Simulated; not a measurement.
# Charge state +1 of V_O-H in SiO2 (P3_121), part 2 of 2

Wanted: the geometry of V_O-H at charge +1 in SiO2 (P3_121), and the states that it brings. We take a cell of 72 host atoms with 1 O taken out and 1 H put in.

Plane-wave PAW DFT, r2SCAN; relaxation and single points of a defect supercell at fixed charge in a uniform background.

So far. Step 2 (Geometry, r2SCAN): Neighbours of the added atoms: H72: Si10 1.64, Si29 1.68, O15 2.50 Å.

## 3. Levels and charges at this geometry

Level of this step: plane-wave PAW DFT, r2SCAN; single point of a charged defect supercell on the structure relaxed with r2SCAN; PAW set soft_1.

Defect states can disperse in a cell of this size, so the energy is taken again at a 2×2×2 shifted mesh, on the relaxed structure. This run also reports how far each state near the gap is spread.

The sampling is now a 2×2×2 shifted mesh.

The input, qp1.point/input.yaml:

```yaml
crystal:
  checkpoint: "../qp1.relax.run"
  host: checkpoint
total_charge: 1
basis:
  ecutwfc: 500
  xc_grid: 2
hamiltonian:
  xc: r2scan
  pseudopotentials: { kind: paw, paw: { folder: soft_1 } }
kpoints:
  mp_grid: { grid: [2, 2, 2], shift: [0.5, 0.5, 0.5] }
scf:
  occupations: { method: fermi_dirac, width: 0.01 }
  max_iter: 60
output:
  forces: true
  eigenvalues: true
  charged_corrections:
    epsilon: [2.49, 2.49, 2.52]
    static_epsilon: [4.64, 4.64, 4.86]
    defect_position: [0.293394, 0.427913, 0.558959]
  eigenstates: { localisation: true }
  populations: true
  band_densities: [{ bands: [v1, v1] }, { bands: [c1, c1] }]
  write_density: true
  write_potential: true
  volumetric_format: npy
checkpoint:
  read: "../qp1.relax.run"
  write: "../qp1.point.run"
  compress: false
  write_wavefunctions: false
  write_every: 100000
```

Run with:

```sh
$ dft run input.yaml --threads 8 --pin off --max-ram 15073MiB --backend cpu --events-out ev --progress --plain --runs-dir out
```

Numbers of over 12 decimals in the logs are rounded to 6 here.

Log:

```text
[...]
crystal.checkpoint: the structure is that of <dir>, a `relax` run, at its step 8: its result, under r2scan at a charge of 1 e; 72 atoms read, 0 with a starting moment; crystal.structure_sha256 for this input is
[...]
Crystal: 72 atoms, lattice volume = 908.797 Å³
Basis set: ecut = 500 eV, 23025 PW (Γ), exchange–correlation on 144×144×160 points (8 copies of the dense FFT grid, shifted against one another)
Bands: 261, of which v1, the nominal top of the filled ones, is band 189 counted from 1 (188 counted from 0)
Symmetry: 1 space group operations
[...]
k-points: 4 of 8 (time reversal used)
[...]
SCF iter   4: F=-42171.691650 eV  HF=-42171.691650 eV  |F-HF|=9.18e-9  |Δ(HF+E_count)|=   2.55e-8  Δρ=1.83e-6  dr2=2.70e-8  dr2_τ=1.43e-9  ethr=2.65e-11  ⟨swp⟩=13.0  Hψ=8300  notcnv=0
SCF 1 converged in 4 iterations: F = -42171.691650 eV  dr2 = 2.70e-8
[...]
SCF converged after 4 iterations
Free energy (F): -42171.691650 eV
[...]
Internal energy: -42171.691650 eV  (E = F + TS)
E sigma→0 (E₀):  -42171.691650 eV
Fermi energy:    4.600529 eV
[...]
--- Forces (eV/Å), atoms counted from 1 ---
  atom   1  Si    -0.00132138    -0.00366867     0.00919484
  atom   2  Si    -0.00491641    -0.00541079    -0.00572465
  [... 1 atom left out ...]
  atom   4  O      0.00243659    -0.00363037     0.00534175
  [... 4 atoms left out ...]
  atom   9  O     -0.00344274     0.00216409     0.00547120
  atom  10  Si    -0.00469532     0.01046804     0.00737469
  [... 3 atoms left out ...]
  atom  14  O      0.00466199     0.00878045     0.00283634
  atom  15  O     -0.00749285     0.00016140    -0.00440076
  [... 9 atoms left out ...]
  atom  25  O      0.00487227    -0.00334259    -0.00201415
  [... 3 atoms left out ...]
  atom  29  Si     0.00467948    -0.00789789    -0.00102860
  [... 3 atoms left out ...]
  atom  33  O     -0.00151122     0.00068988    -0.00148968
  atom  34  O      0.00179948    -0.00049885    -0.00054638
  [... 37 atoms left out ...]
  atom  72  H      0.00324192    -0.00604783    -0.00150595
  max |Σ_I F_I| component: 8.15e-4 eV/Å
[...]
F Makov-Payne    = n/a  (the rows are of the electrons' constant alone; dft place-levels tells what screens the charge)
[...]
--- Band table (eV) ---
[...]
[... further k-points left out ...]
--- Löwdin populations: 72 sites ---
  site symbol       q [e]
     0     Si      2.1935
     1     Si      2.1858
  [... 1 atom left out ...]
     3      O      6.7678
  [... 4 atoms left out ...]
     8      O      6.7687
     9     Si      2.2660
  [... 3 atoms left out ...]
    13      O      6.7665
    14      O      6.7698
  [... 9 atoms left out ...]
    24      O      6.7928
  [... 3 atoms left out ...]
    28     Si      2.2499
  [... 3 atoms left out ...]
    32      O      6.7646
    33      O      6.7620
  [... 37 atoms left out ...]
    71      H      1.2033
  spilling = 0.013703 (of n_electrons = 378.000000)
--- Band densities, each state counted as filled ---
  window                                       electrons  max residual (eV)  cut levels
  bands: [v1, v1]                               2.000000             3.1e-9           0
  bands: [c1, c1]                               2.000000             1.6e-4           0
```

Elapsed: 48 s, on 8 threads of Arm Neoverse V2, shared host; peak memory 5.5 GiB; 6.3 min of CPU time.

Under r2SCAN at a 2×2×2 shifted mesh the largest force component on this structure is 0.01 eV/Å.

States next to the filling edge at the first k-point, on the run's own zero (eigenstates.tsv). The participation number counts the atoms that a state is spread over, of 72; bands count from 0.

| spin | band | energy (eV) | occupation | participation | largest share on | share |
| --- | --- | --- | --- | --- | --- | --- |
| both | 183 | 1.801 | 2.00 | 27.2 | O71 | 0.09 |
| both | 184 | 1.870 | 2.00 | 32.8 | O5 | 0.06 |
| both | 185 | 1.882 | 2.00 | 30.6 | O58 | 0.07 |
| both | 186 | 1.925 | 2.00 | 33.0 | O24 | 0.07 |
| both | 187 | 1.948 | 2.00 | 31.7 | O17 | 0.06 |
| both | 188 | 1.970 | 2.00 | 25.7 | O40 | 0.08 |
| both | 189 | 7.232 | 0.00 | 6.2 | H72 | 0.28 |
| both | 190 | 9.366 | 0.00 | 58.3 | H72 | 0.05 |
| both | 191 | 9.782 | 0.00 | 19.7 | H72 | 0.18 |
| both | 192 | 9.900 | 0.00 | 24.4 | H72 | 0.14 |
| both | 193 | 10.164 | 0.00 | 44.6 | O9 | 0.04 |

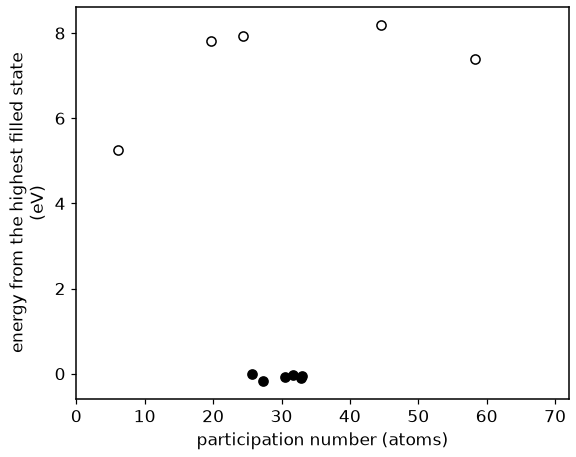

States next to the filling edge at the first k-point: energy against spread. Filled marks are occupied, open marks empty.

Under r2SCAN at the first k-point of a 2×2×2 shifted mesh, the highest filled state is spread over 26 of 72 atoms, and the lowest empty one, 5.26 eV above it, is spread over 6 of 72 atoms.

Löwdin populations of the atoms near the centre, and their excess over far atoms of the same element, which can also hold differences between inequivalent host sites (the log counts sites from 0):

| atom | distance from the centre (Å) | electrons | excess |
| --- | --- | --- | --- |
| H72 | 0.19 | 1.203 | - |
| Si29 | 1.67 | 2.250 | 0.057 |
| Si10 | 1.72 | 2.266 | 0.073 |
| O33 | 2.41 | 6.765 | -0.022 |
| O4 | 2.54 | 6.768 | -0.019 |
| O9 | 2.58 | 6.769 | -0.018 |
| O34 | 2.59 | 6.762 | -0.025 |
| O14 | 2.59 | 6.767 | -0.021 |

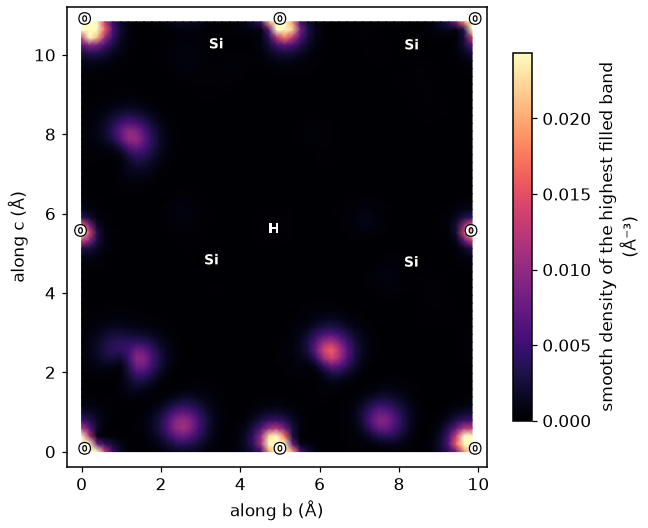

Smooth density of the highest filled band in the bc plane at fractional x = 0.293, through the centre, with atoms of Si and O and H within 0.45 Å of it.

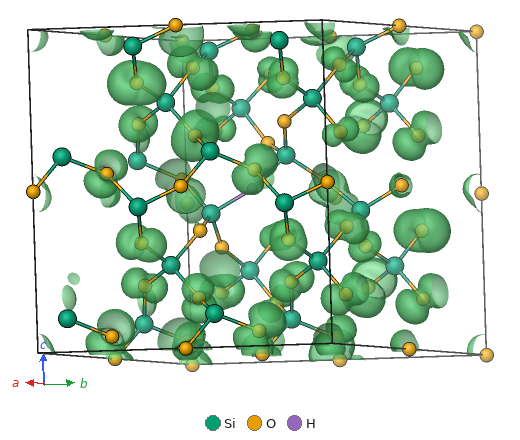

Surface of smooth density of the highest filled band = 0.0076 Å⁻³, which holds about 70 % of the integral of its size. Bonds to atoms that aren't drawn are left out.

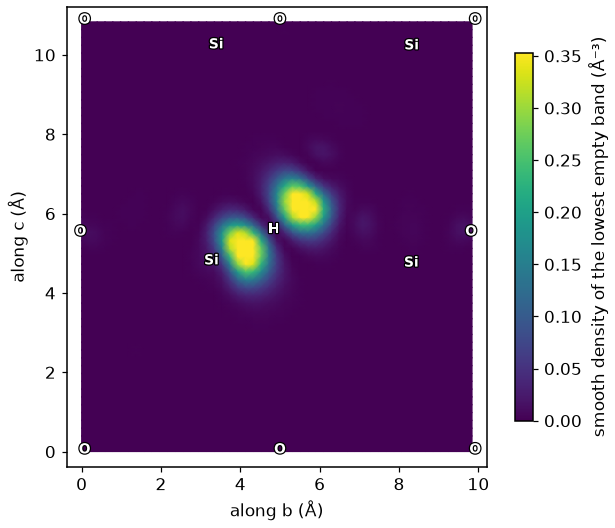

Smooth density of the lowest empty band in the bc plane at fractional x = 0.293, through the centre, with atoms of Si and O and H within 0.45 Å of it.

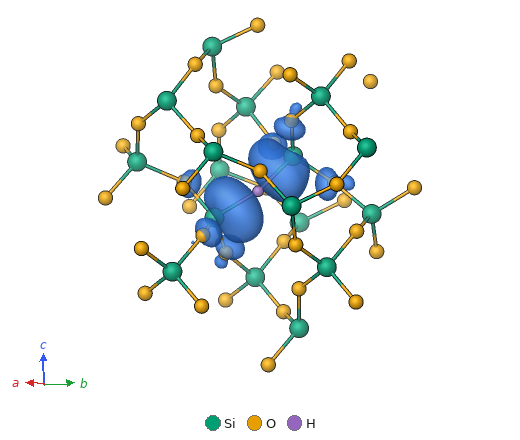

Surface of smooth density of the lowest empty band = 0.041 Å⁻³, which holds about 70 % of the integral of its size. Atoms within 5.5 Å of the centre are drawn. Bonds to atoms that aren't drawn are left out.

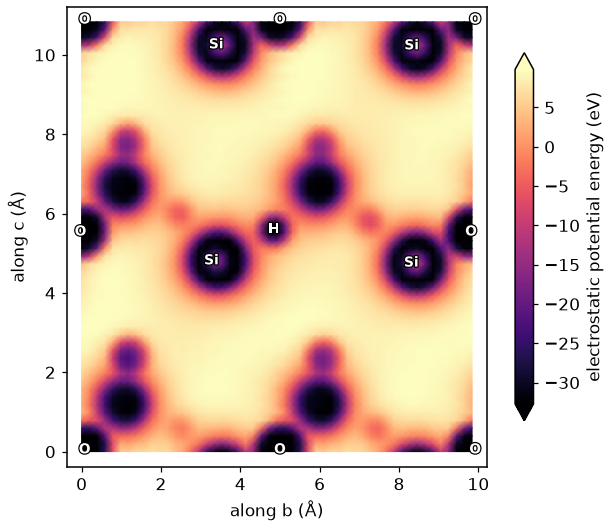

Electrostatic potential energy in the bc plane at fractional x = 0.293, through the centre, with atoms of Si and O and H within 0.45 Å of it. With pseudopotentials it is smooth inside the atoms' cores, unlike the true potential.

From the caveats of place-levels on the r2SCAN run of this state at a 2×2×2 shifted mesh, each cut to its opening words:

- charge +1: its displacements don't fall off away from the defect: farther atoms stand 0.029 Å off the host's places

## 4. Outcome

```
charge                                                                 : +1
total moment                                                           : none, the run has no spin polarisation
energy gained in the first finished relaxation of this state as set up : 3.54 eV, from the start as set up
largest displacement from the places given at the start                : 0.26 Å
atoms nearest to the centre                                            : H 0.19, Si 1.67, Si 1.72, O 2.41, O 2.54, O 2.58, O 2.59, O 2.59 Å
correction by place-levels, image charge and alignment (r2SCAN)        : 0.34 eV
highest filled state at the first k-point                              : spread over 26 of 72 atoms
lowest empty state at the first k-point                                : 5.26 eV above it, spread over 6 of 72 atoms
```

What this shows: At charge +1 the cell relaxes by 3.54 eV from its start (a figure that depends in part on that start) in its first finished relaxation; after the last one (r2SCAN) atoms stand up to 0.26 Å from the places given at the start; at the first k-point the highest filled state is spread over 26 of 72 atoms and the lowest empty one lies 5.26 eV above it. place-levels (r2SCAN) holds charge +1 at 0 μB (lowest) and 2 μB (4.39 eV over the lowest), and puts (+2/+1) at 0.00 eV (with band filling) and (+1/0) at 4.11 eV above the valence top, with a gap of 6.60 eV. The energy fell by 3.535 eV from the randomly displaced start; against the sites as typed, O33 ends farthest off, by 0.26 Å, once the mean shift is taken out. Against a neutral run at the same places, place-levels reads the difference in charge as narrow (1.21 Å where it is widest against the cell, wide from 1.48 Å); the carrier so read can be that of either run. Keep in mind: r2SCAN makes the gap too small and tends to spread out bound carriers.

[Logs are printed without paths, hosts, clocks, repeated set-up lines and the standing remarks that a program may print on its own settings, such as how far it seeks lower states.]

[Hosts, paths, dates, database ids (printed as entryN), source tags and the programs' standing remarks are cut or masked in the printed files.]

[A defect's name tells the site on which it was built; relaxed atoms can leave that site.]

[For some hosts the program warned that the k-mesh of the response run may be too coarse for force constants and the static dielectric constant; such warnings are not shown here.]
